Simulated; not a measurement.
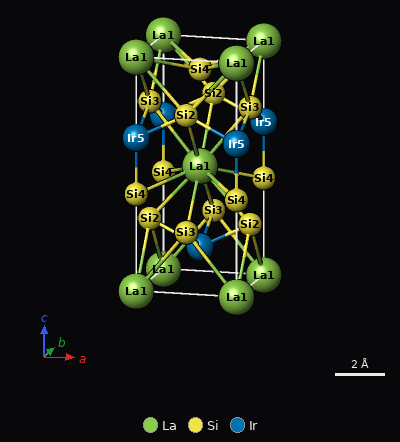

**Figure 1.** The structure (ball-and-stick view of the cell 2 times as large as that of the calculation, set on its symmetry axes, seen slightly off an axis; atoms are numbered from 1 in the order of the input).

# LaIrSi3: single-point calculation

The run: single-point calculation of LaIrSi3 (I4mm, 5 atoms in the cell). Method and program: DFT, PBEsol, plane waves, PAW, no spin polarisation.

The structure derives from an entry of the Crystallography Open Database. Figures and captions count atoms from 1; the log counts them from 0 in places.

### Log
```
Warning: basis.ecutwfc = 299.325248705868 eV is below the records' recommended 420 eV, and the density's cutoff is lower with it unless basis.ecutrho_ratio is high enough to keep the records' density cutoff: compare with a run at a higher cutoff
Warning: basis.ecutrho_ratio = 4 (ecutrho = 1197.300994823472 eV) is below the records' recommended 1680 eV
Engine: dft, x86_64-unknown-linux-gnu
Pseudopotentials: kind: paw
Pseudopotential: La, paw, valence charge 11, recommended cutoff 420 eV (normal), La.paw
Pseudopotential: Si, paw, valence charge 4, recommended cutoff 420 eV (normal), Si.paw
Pseudopotential: Ir, paw, valence charge 17, recommended cutoff 420 eV (normal), Ir.paw
Functional definition: PBEsol
  exchange = pbesol_x
  correlation = pbesol_c
Crystal: 5 atoms, lattice volume = 89.951 Å³
Basis set: ecut = 299.325248705868 eV, 1033 PW (Γ), exchange–correlation on 72×72×72 points (8 copies of the dense FFT grid, shifted against one another)
Bands: 25, of which v1, the nominal top of the filled ones, is band 20 counted from 1 (19 counted from 0)
Symmetry: 8 space group operations
Space group: I4mm (ITA 107), of the structure as read, at distance tolerance 4.5e-5 Å
k-points: 102 of 1000 (time reversal used)
Non-local potential: La, projectors of the file, l = 0: 3, l = 1: 2, l = 2: 2, l = 3: 3
Non-local potential: Si, projectors of the file, l = 0: 2, l = 1: 2, l = 2: 2
Non-local potential: Ir, projectors of the file, l = 0: 3, l = 1: 2, l = 2: 2, l = 3: 1
PAW form: soft (Blöchl's): semilocal exchange-correlation on the pseudo side does not see the compensation charge
PAW frozen core: La, regenerated for the run's functional, and the local potential with it (the file was generated under x = pbe(κ = 0.804, μ = 0.2195149727645171), c = pbe(β = 0.06672455060314922))
PAW frozen core: Si, regenerated for the run's functional, and the local potential with it (the file was generated under x = pbe(κ = 0.804, μ = 0.2195149727645171), c = pbe(β = 0.06672455060314922))
PAW frozen core: Ir, regenerated for the run's functional, and the local potential with it (the file was generated under x = pbe(κ = 0.804, μ = 0.2195149727645171), c = pbe(β = 0.06672455060314922))
PAW one-centre angular grid: La, 590 points (default); XC on 64 Gauss nodes
PAW one-centre angular grid: Si, 110 points (default); XC on 64 Gauss nodes
PAW one-centre angular grid: Ir, 590 points (default); XC on 64 Gauss nodes
Initial density: superposition of atomic densities (neutral atoms: chi_scale 0, normalization atom), corrected by the library's trained network
Initial wavefunctions: pseudopotential atomic-orbital guess
Functional: x = pbesol(κ = 0.804, μ = 0.12345679012345678), c = pbesol(β = 0.046)
SCF iter   1: F=—  HF=-19829.060952 eV  |F-HF|=—  |Δ(HF+E_count)|=         —  Δρ=5.85e-3  dr2=2.27e-2  ethr=1.77e-3  ⟨swp⟩=6.2  Hψ=12055  notcnv=0
preconditioner: auto → Kerker (q_TF=auto, 2.384 Å⁻¹)  [metal: Δε(μ)=0.009 eV  Ē_g=8.550 eV  σ=0.005 eV  W_gap=0.36  n_scr=14 (ndim 8)  ℏωp=21.4 eV  f_vac=0.000  D(μ)=2.06/eV (n_scr^D=10)]
SCF iter   2: F=—  HF=-19829.058410 eV  |F-HF|=—  |Δ(HF+E_count)|=   2.54e-3  Δρ=3.11e-3  dr2=7.37e-3  ethr=5.68e-5  ⟨swp⟩=2.4  Hψ=4291  notcnv=0  defer=89
preconditioner: auto → none  [insulator: Δε(μ)=0.016 eV  Ē_g=8.566 eV  σ=0.005 eV  W_gap=0.59  n_scr=14 (ndim 8)  ℏωp=21.4 eV  f_vac=0.000  D(μ)=1.57/eV (n_scr^D=10)  ε∞_Penn≈7.3]
SCF iter   3: F=—  HF=-19829.058476 eV  |F-HF|=—  |Δ(HF+E_count)|=   6.57e-5  Δρ=2.11e-3  dr2=9.19e-3  ethr=1.84e-5  ⟨swp⟩=3.0  Hψ=4407  notcnv=0  defer=89
SCF iter   4: F=—  HF=-19829.056993 eV  |F-HF|=—  |Δ(HF+E_count)|=   1.48e-3  Δρ=2.75e-4  dr2=6.60e-5  ethr=1.84e-5  ⟨swp⟩=2.2  Hψ=3853  notcnv=0  defer=90
SCF iter   5: F=—  HF=-19829.056979 eV  |F-HF|=—  |Δ(HF+E_count)|=   1.42e-5  Δρ=8.35e-5  dr2=1.55e-5  ethr=1.65e-7  ⟨swp⟩=2.5  Hψ=4972  notcnv=0  defer=89
SCF iter   6: F=—  HF=-19829.056976 eV  |F-HF|=—  |Δ(HF+E_count)|=   3.01e-6  Δρ=3.47e-5  dr2=1.55e-6  ethr=3.88e-8  ⟨swp⟩=2.0  Hψ=4363  notcnv=0  defer=89
SCF iter   7: F=-19829.056976 eV  HF=-19829.056976 eV  |F-HF|=8.15e-9  |Δ(HF+E_count)|=   2.37e-7  Δρ=6.55e-6  dr2=3.16e-8  ethr=2.50e-10  ⟨swp⟩=10.8  Hψ=18796  notcnv=0
SCF 1 converged in 7 iterations: F = -19829.056976 eV  dr2 = 3.16e-8
  greatest PAW one-centre occupation: 1.000 electrons in one spin orbital (limit 2), on the Ir atom at site 4 (counted from 0), in its partial waves of l = 0
```

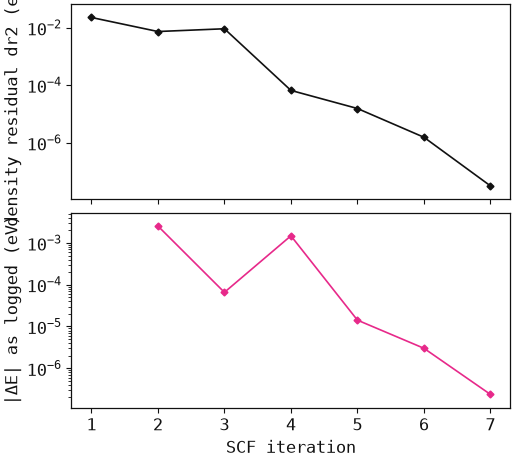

**Figure 2.** Convergence of the self-consistent field: density residual dr2 and size of the energy change against the SCF iteration. The residual falls almost steadily, with no more than small rises.

```
SCF converged after 7 iterations
Free energy (F): -19829.056976 eV
Harris-Foulkes:  -19829.056976 eV  (|F-HF|=8.15e-9)
Internal energy: -19829.056858 eV  (E = F + TS)
E sigma→0 (E₀):  -19829.056917 eV
Entropy (-TS):   -0.000118 eV (-0.024 meV/atom)
Fermi energy:    13.450809 eV
--- Per-component energies (eV) ---
  E_band       = -211.382898
  E_kinetic    = 943.306657
  E_local      = -2500.083823  (includes V_loc(G=0)·N_el)
  E_nonlocal   = 248.073652
  E_hartree    = 998.878361
  E_xc         = -573.630252
  E_vxc        = -593.673423  (∫ρ·V_xc dr)
  E_paw        = -15913.751199  (= ΣΔE_a)
  E_vpaw       = -306.763146  (= ΣTr[D̂ρ^β])
  E_aug_tail   = 0.000625  (compensation charges beyond the density's cutoff)
  E_ewald      = -3032.380355
  E_core_change = 0.529476  (= ΣΔE_core)
  E_smearing   = -0.000118  (= −TS)
  E_closure    = -0.000000  (closes the sum)
  Σ components = -19829.056976   (vs F -19829.056976, Δ=0.00e0)
--- Forces (eV/Å), atoms counted from 1 ---
  atom   1  La     0.00000000     0.00000000    -0.02577552
  atom   2  Si     0.00000000     0.00000000     0.00242617
  atom   3  Si    -0.00000000    -0.00000000     0.00242617
  atom   4  Si    -0.00000000     0.00000000    -0.00537610
  atom   5  Ir     0.00000000     0.00000000     0.02613049
  max |Σ_I F_I| component: 1.69e-4 eV/Å
--- Stress (GPa, compression-positive) ---
       -1.456818       0.000000      -0.000000
        0.000000      -1.456818      -0.000000
       -0.000000      -0.000000      -1.610247
  P = ⅓ Tr σ = -1.5080 GPa (-15.080 kbar)
--- Band table (eV; the first three rows and the last of 102) ---
  k-point 0: bands = ["-78.8826", "-35.7424", "-35.7424", "-35.7206", "-18.8447", "-2.8278", "-2.5605", "-2.5605", "1.5976", "6.6736", "6.7121", "8.2120", "8.2120", "9.2447", "10.0922", "10.2808", "10.6625", "11.7775", "11.7775", "13.5334", "13.5334", "14.6469", "15.3344", "15.5946", "15.7256"]
  k-point 1: bands = ["-78.8826", "-35.7439", "-35.7433", "-35.7218", "-18.8413", "-2.8200", "-2.6142", "-2.5909", "1.8050", "6.3981", "6.6606", "7.9396", "8.3425", "9.5543", "10.1742", "10.4635", "10.5592", "11.8801", "12.0066", "12.5801", "13.3413", "14.7922", "15.4610", "15.6819", "15.6947"]
  k-point 2: bands = ["-78.8826", "-35.7450", "-35.7433", "-35.7209", "-18.8322", "-2.8074", "-2.7174", "-2.6680", "2.3529", "5.8195", "6.5141", "7.7913", "8.6586", "9.5382", "9.8486", "10.4779", "10.9825", "11.4361", "12.0314", "12.4412", "13.4197", "15.0519", "15.6051", "15.6632", "15.6901"]
  k-point 101: bands = ["-78.8826", "-35.7446", "-35.7446", "-35.7265", "-18.8424", "-3.0354", "-2.5672", "-2.5672", "2.6759", "5.0875", "6.4259", "8.6101", "8.6101", "8.6662", "10.3593", "10.9490", "10.9490", "11.1925", "13.0685", "14.1146", "14.1146", "14.8418", "14.8916", "15.3976", "15.7990"]
```

### File rho_z.tsv
```
# z_ang	rho[e/angstrom^3]
# format = dft-planar-average/11
# lattice	-2.136044529	2.136044529	4.928609785
# lattice	2.136044529	-2.136044529	4.928609785
# lattice	2.136044529	2.136044529	-4.928609785
# sites	5
# site	57	0.000000000	0.000000000	-0.015591930
# site	14	-0.000000000	2.136044529	2.583607750
# site	14	2.136044529	-0.000000000	2.583607750
# site	14	0.000000000	0.000000000	4.069834469
# site	77	0.000000000	0.000000000	6.446592469
0.000000	7.898747e-1
0.160575	7.827505e-1
0.321150	7.613659e-1
0.481726	7.260347e-1
0.642301	6.781120e-1
0.802876	6.204505e-1
0.963451	5.572789e-1
1.124026	4.935698e-1
1.284601	4.340612e-1
1.445177	3.821654e-1
1.605752	3.392455e-1
1.766327	3.047693e-1
1.926902	2.772765e-1
2.087477	2.554152e-1
2.248053	2.383495e-1
2.408628	2.255783e-1
2.569203	2.167069e-1
2.729778	2.114541e-1
2.890353	2.097080e-1
3.050928	2.114541e-1
3.211504	2.167069e-1
3.372079	2.255783e-1
3.532654	2.383495e-1
3.693229	2.554152e-1
3.853804	2.772765e-1
4.014379	3.047693e-1
4.174955	3.392455e-1
4.335530	3.821654e-1
4.496105	4.340612e-1
4.656680	4.935698e-1
4.817255	5.572789e-1
4.977831	6.204505e-1
5.138406	6.781120e-1
5.298981	7.260347e-1
5.459556	7.613659e-1
5.620131	7.827505e-1
```

### File v_z.tsv
```
# z_ang	v_es[eV]	v_tot[eV]
# format = dft-planar-average/11
# xc	pbesol
# density_cutoff_ev	1197.300994823472
# datasets	La=:simpson_from_first_knot:soft:shift=-1232590	Si=:simpson_from_first_knot:soft:shift=-540422	Ir=:simpson_from_first_knot:soft:shift=-882491
# lattice	-2.136044529	2.136044529	4.928609785
# lattice	2.136044529	-2.136044529	4.928609785
# lattice	2.136044529	2.136044529	-4.928609785
# sites	5
# site	57	0.000000000	0.000000000	-0.015591930
# site	14	-0.000000000	2.136044529	2.583607750
# site	14	2.136044529	-0.000000000	2.583607750
# site	14	0.000000000	0.000000000	4.069834469
# site	77	0.000000000	0.000000000	6.446592469
0.000000	-8.987418e-2	-1.302183e1
0.160575	1.031034e-2	-1.289371e1
0.321150	3.165632e-1	-1.250673e1
0.481726	8.399083e-1	-1.185297e1
0.642301	1.581494e0	-1.092876e1
0.802876	2.524124e0	-9.752593e0
0.963451	3.625563e0	-8.383012e0
1.124026	4.817288e0	-6.911985e0
1.284601	5.973629e0	-5.477989e0
1.445177	6.924532e0	-4.253810e0
1.605752	7.550047e0	-3.371392e0
1.766327	7.830112e0	-2.878257e0
1.926902	7.823151e0	-2.737637e0
2.087477	7.627711e0	-2.846684e0
2.248053	7.343603e0	-3.085041e0
2.408628	7.049963e0	-3.360416e0
2.569203	6.801713e0	-3.614609e0
2.729778	6.637391e0	-3.798157e0
2.890353	6.580224e0	-3.865790e0
3.050928	6.637391e0	-3.798157e0
3.211504	6.801713e0	-3.614609e0
3.372079	7.049963e0	-3.360416e0
3.532654	7.343603e0	-3.085041e0
3.693229	7.627711e0	-2.846684e0
3.853804	7.823151e0	-2.737637e0
4.014379	7.830112e0	-2.878257e0
4.174955	7.550047e0	-3.371392e0
4.335530	6.924532e0	-4.253810e0
4.496105	5.973629e0	-5.477989e0
4.656680	4.817288e0	-6.911985e0
4.817255	3.625563e0	-8.383012e0
4.977831	2.524124e0	-9.752593e0
5.138406	1.581494e0	-1.092876e1
5.298981	8.399083e-1	-1.185297e1
5.459556	3.165632e-1	-1.250673e1
5.620131	1.031034e-2	-1.289371e1
```

This output came from the following input.

### Input file
```yaml
crystal:
  lattice:
    - [-2.136044529, 2.136044529, 4.9286097854]
    - [2.136044529, -2.136044529, 4.9286097854]
    - [2.136044529, 2.136044529, -4.9286097854]
  atoms:
    - { symbol: La, position: [-0.0015817777, -0.0015817777, 0.0] }
    - { symbol: Si, position: [0.7621030942, 0.2621030942, 0.5] }
    - { symbol: Si, position: [0.2621030942, 0.7621030942, 0.5] }
    - { symbol: Si, position: [0.4128785445, 0.4128785445, 0.0] }
    - { symbol: Ir, position: [0.6539970448, 0.6539970448, 0.0] }
basis:
  ecutwfc: "22.0 Ry"
  ecutrho_ratio: 4
kpoints:
  mp_grid: { grid: [10, 10, 10] }
hamiltonian:
  xc: pbesol
scf:
  occupations: { method: fermi_dirac, width: 0.005 }
output:
  forces: true
  stress: true
  write_density: true
  write_potential: true
  elf: true
  volumetric_format: npy
```

Run as:
```bash
dft run input.yaml --threads 8 --pin off --max-ram 15360MiB --backend cpu --events-out ev --progress --plain --runs-dir out
```

### Summary

| quantity | value |
| --- | --- |
| outcome | converged |
| space group (tolerance 0.01 Å) | I4mm (107) |
| electrons treated | 40 |
| free energy | −19829.0570 eV |
| Fermi energy | 13.451 eV |
| pressure | −1.51 GPa |
| largest force (length of the vector) | 0.026 eV/Å |
| hardware | 8 threads of AMD EPYC (Zen 5), 64 GiB of memory available, shared host |
| wall time | 1.2 s (CPU time 8.4 s) |
| peak memory | 0.66 GiB |

Settings chosen away from the usual ones: scf.occupations.method = "fermi_dirac", scf.occupations.width = 0.005, basis.ecutwfc = "22.0 Ry". These settings are looser than, or depart from, a standard set-up, so the numbers are not reference values for this system. The program warns: the cutoff is below the recommended one. Spin–orbit coupling is left out, which matters for Ir.
